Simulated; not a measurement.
**Rb3MoF6: densities and their changes**

Space group Fm-3m; spin-polarised. Net moment 3.0 μB in the 10-atom cell of the calculation; other magnetic orders weren't tried. The cell comes from a database of computed structures, not from a measurement.

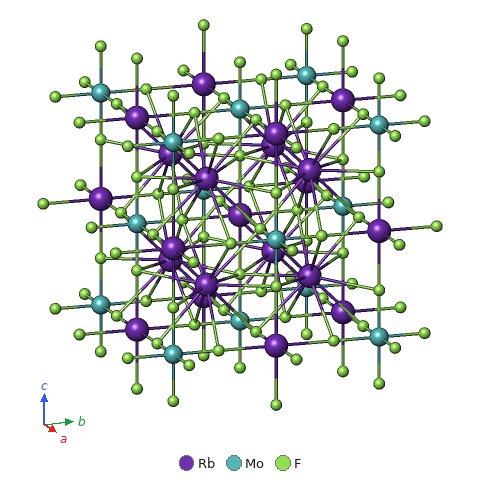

The conventional cell.

```xyz
40
Lattice="9.2935 0.0000 0.0000 0.0000 9.2935 0.0000 0.0000 0.0000 9.2935" Properties=species:S:1:pos:R:3 pbc="T T T"
Rb    6.9701    2.3234    2.3234
Rb    2.3234    6.9701    2.3234
Rb    2.3234    2.3234    6.9701
Rb    6.9701    6.9701    6.9701
Rb    2.3234    2.3234    2.3234
Rb    6.9701    6.9701    2.3234
Rb    6.9701    2.3234    6.9701
Rb    2.3234    6.9701    6.9701
Rb    4.6467    0.0000    0.0000
Rb    0.0000    4.6467    0.0000
Rb    0.0000    0.0000    4.6467
Rb    4.6467    4.6467    4.6467
Mo    0.0000    0.0000    0.0000
Mo    4.6467    4.6467    0.0000
Mo    4.6467    0.0000    4.6467
Mo    0.0000    4.6467    4.6467
F     2.0501    0.0000    0.0000
F     6.6969    4.6467    0.0000
F     6.6969    0.0000    4.6467
F     2.0501    4.6467    4.6467
F     0.0000    0.0000    2.0501
F     4.6467    4.6467    2.0501
F     4.6467    0.0000    6.6969
F     0.0000    4.6467    6.6969
F     7.2433    0.0000    0.0000
F     2.5966    4.6467    0.0000
F     2.5966    0.0000    4.6467
F     7.2433    4.6467    4.6467
F     0.0000    2.0501    0.0000
F     4.6467    6.6969    0.0000
F     4.6467    2.0501    4.6467
F     0.0000    6.6969    4.6467
F     4.6467    2.5966    0.0000
F     0.0000    7.2433    0.0000
F     0.0000    2.5966    4.6467
F     4.6467    7.2433    4.6467
F     4.6467    0.0000    2.5966
F     0.0000    4.6467    2.5966
F     0.0000    0.0000    7.2433
F     4.6467    4.6467    7.2433
```

Theory: DFT PBE, scalar-relativistic, plane waves, PAW.

Core electrons are frozen (PAW), so the maps are meaningful between the atoms, not at the nuclei.

Part 1: Bonding charge

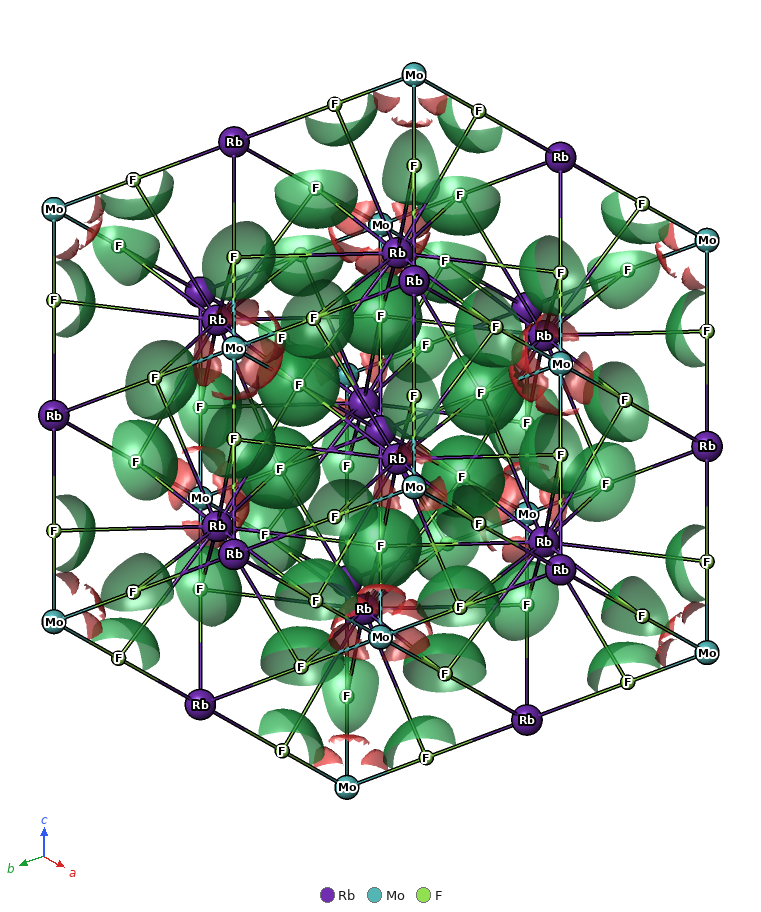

Density of the crystal less the sum of free-atom densities: green surfaces at +0.06 and red ones at −0.06 e/Å³, in the conventional cell seen at an oblique angle (the regions close to the nuclei are left out). Cores are masked to 1.0 Å (Rb), 1.0 Å (Mo) and 0.6 Å (F).

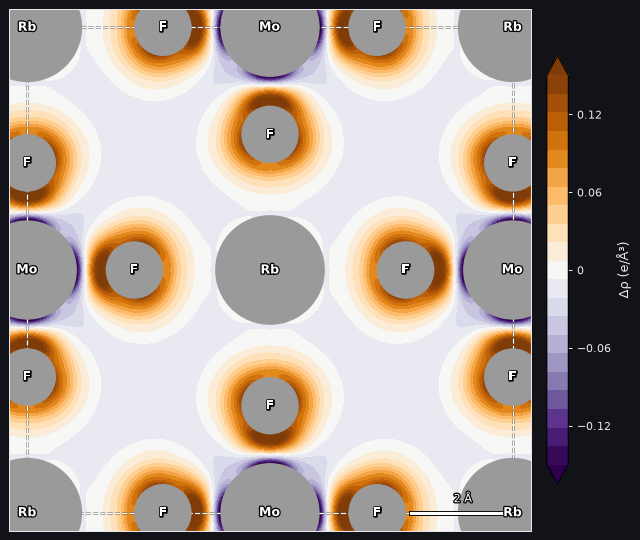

The same field as a map on the (001) plane of the conventional cell, with grey discs over the atomic cores.

Question: Describe the bonding charge.

Answer: F–Mo (2.05 Å): Δρ is −0.1 e/Å³ at the midpoint (inside or at the edge of a masked core, so read it with care).
- F–Rb (2.60 Å): Δρ is about zero at the midpoint, so little or no bond charge builds up halfway.
- Over the whole cell, outside the masked cores, the largest gain, 0.18 e/Å³, lies 0.6 Å from a fluorine nucleus, and the largest loss lies at the edge of the masked core of Mo.
- In all about 0.22 e an atom is rearranged against the free atoms.
- Bader charges: Rb +0.90, Mo +2.00 and F −0.79 e.

Part 2: States by energy

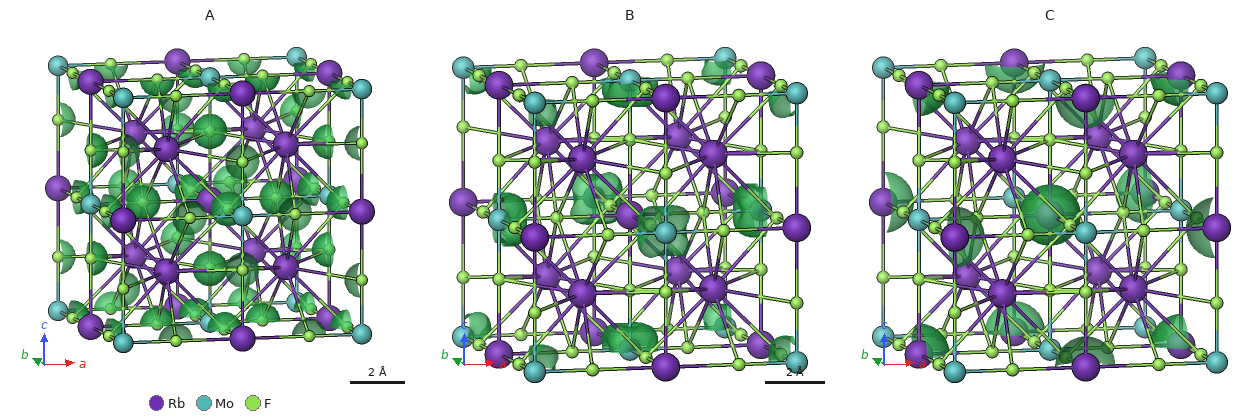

Rb3MoF6: densities of the states in three energy windows, as isosurfaces (each at a level of its own) in the conventional cell.

Question: The windows, about the valence-band maximum, are −10.95 to −10.81 eV, −7.1 to −4.7 eV and −0.16 to +0.03 eV. Which panel shows which?

Answer: Panel A: −7.1 to −4.7 eV, a separate group of bands, mainly F 2p (90 %).
Panel B: −0.16 to +0.03 eV, the whole upper valence band, mainly Mo 4d (80 %) and F 2p (20 %).
Panel C: −10.95 to −10.81 eV, a separate group of bands, mainly Rb 4p (90 %).
The characters are Löwdin shares on a minimal set of atomic orbitals.

Part 3: Doping

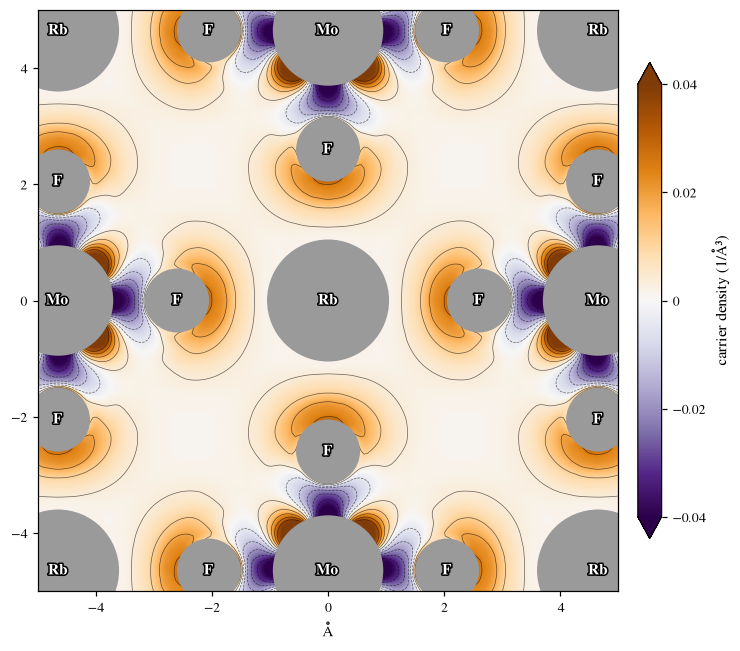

Where the hole sits when 0.25 electron is taken from the 10-atom cell of the calculation (uniform compensating background, atoms fixed); the change of density for each carrier, counted positive where the carrier is: a map on the (001) plane of the conventional cell, with grey discs over the atomic cores. Cores are masked to 1.0 Å (Rb), 1.0 Å (Mo) and 0.6 Å (F).

Question: Where does the doped charge go?

Answer: Summed over atomic cells sized by the Bader volumes, the hole divides as F about 55 %, Mo about 30 % and Rb about 15 %; the most favoured element is Mo, which fills less than 10 % of the volume.
Over the whole cell, outside the cores, it is densest 1.0 Å from a molybdenum nucleus and 1.6 Å from a fluorine one.
Screening moves a further 0.1 e the other way for each carrier.
These are shares of the net change, screening included; the states that take the carrier can be more concentrated.
The cell's moment goes from 3.00 to 2.75 μB.

Part 4: Moving an atom

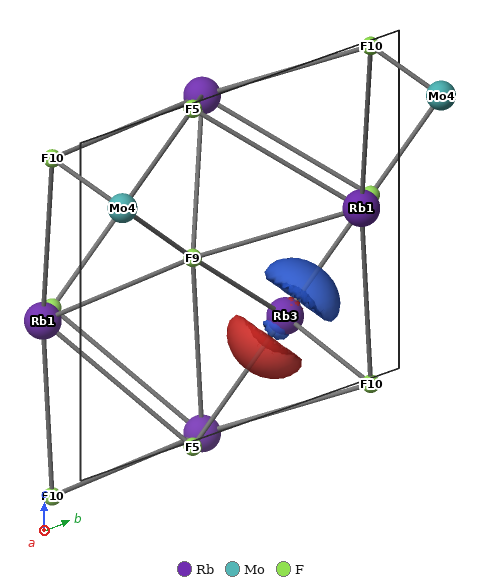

Rb3MoF6: one atom of the 10-atom cell (and its periodic copies) was moved a little. Density after less density before, blue at +0.2 and red at −0.2 e/Å³, seen along the a axis; cell a = 6.57 Å, b = 6.57 Å, c = 6.57 Å, α = 60.00°, β = 60.00°, γ = 60.00°. The lobes lie largely inside the PAW sphere, where the density is a smoothed one.

Question: Find the displaced atom and its direction.

Answer: Rb3 moved towards the blue lobe, up and to the right in the picture. In the run the shift was 0.10 Å along [−1 1 1] in the axes of the cell drawn.

Question: What restoring force does the calculation give for this move?

Answer: The force on it changes by 0.52 eV/Å along the move, against it: a stiffness of about 5.2 eV/Å² for this sublattice shift.

Part 5: Taking out a sublattice

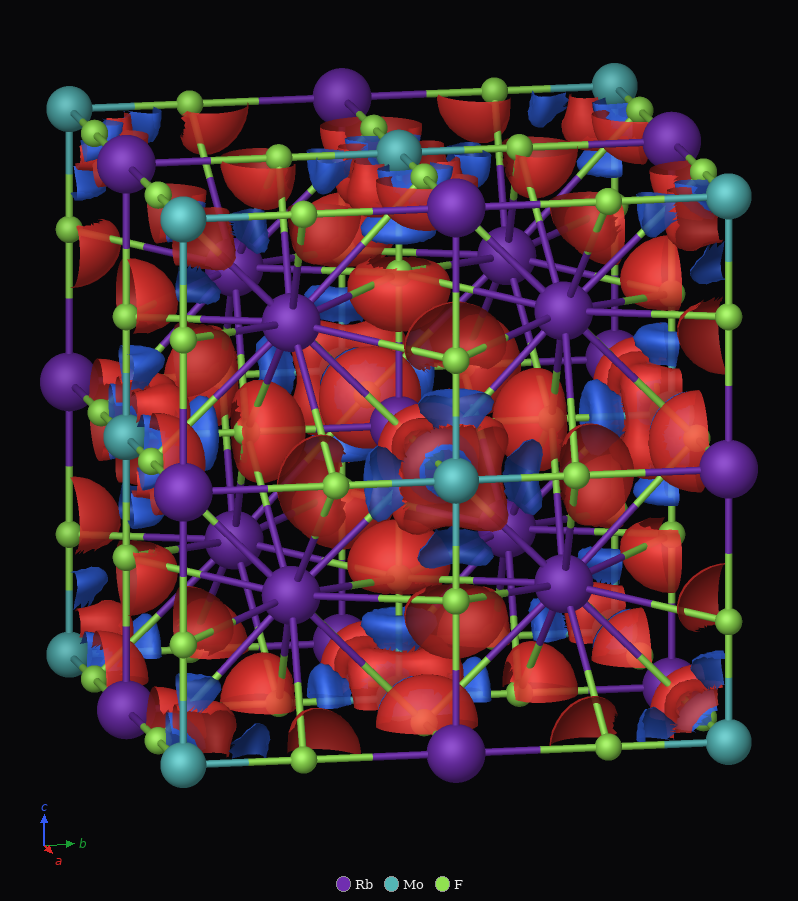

*Density of the crystal less the densities of its Rb sublattice and of the rest (Mo and F), each computed alone with the atoms in place (the rest with spin, the Rb sublattice without): red surfaces at +0.03 and blue ones at −0.03 e/Å³, in the conventional cell seen slightly off an axis (the regions close to the nuclei are left out). Cores are masked to 1.0 Å (Rb), 1.0 Å (Mo) and 0.6 Å (F).*

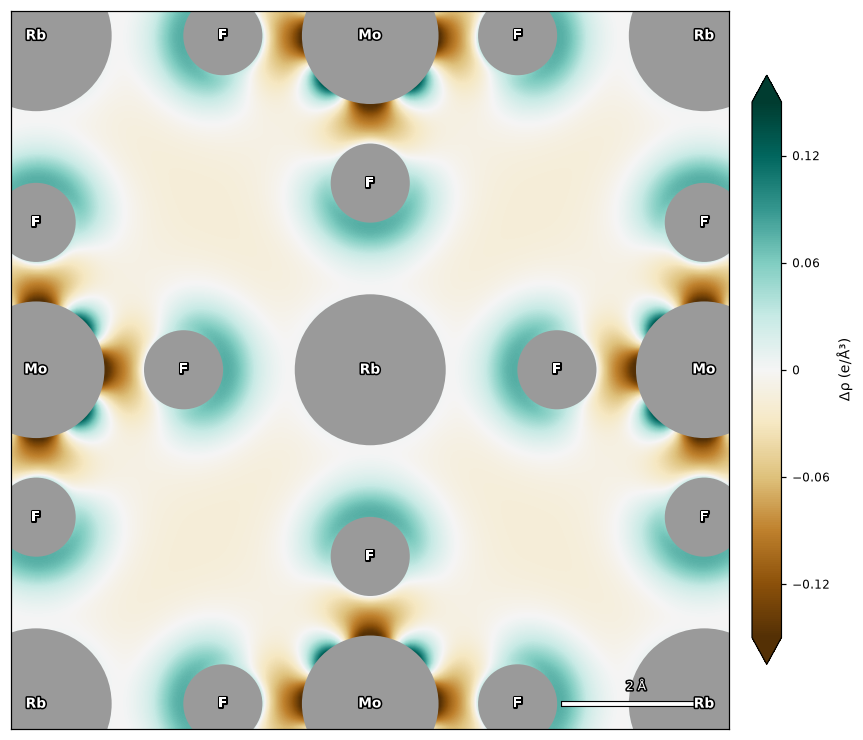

Also shown: a map on the (010) plane of the conventional cell, with grey discs over the atomic cores.

Question: How does charge move when the Rb sublattice is put in?

Answer: Over the whole cell, outside the masked cores, the largest gain lies at the edge of the masked core of Mo, and the largest loss lies at the edge of the masked core of Mo.
- About 0.5 e is rearranged for each Rb atom.
- By Bader's partition Rb carries +0.90 e, so it gives electrons to the rest.

Question: How much energy binds the Rb sublattice to the rest, with both frozen?

Answer: E(crystal) − E(Rb sublattice) − E(rest) is −4.0 eV for each Rb atom (negative: bound). The references are the frozen sublattices, not the elements, so this isn't a formation energy. A moment in a sublattice run without spin would make it less negative.

Part 6: Putting it together

The hole favours Mo (30 % of it on under 10 % of the volume), in line with the top of the valence band, which is mainly Mo 4d. A carrier enters the states at the band edge, and screening then spreads part of it over the cell.

Run times: 76 s (base cell), 19 s (state densities), 78 s (hole), 2.3 min (moved atom), 48 s (the rest) and 13 s (sublattice Rb), on 2 threads of Arm Neoverse N1 (shared host).
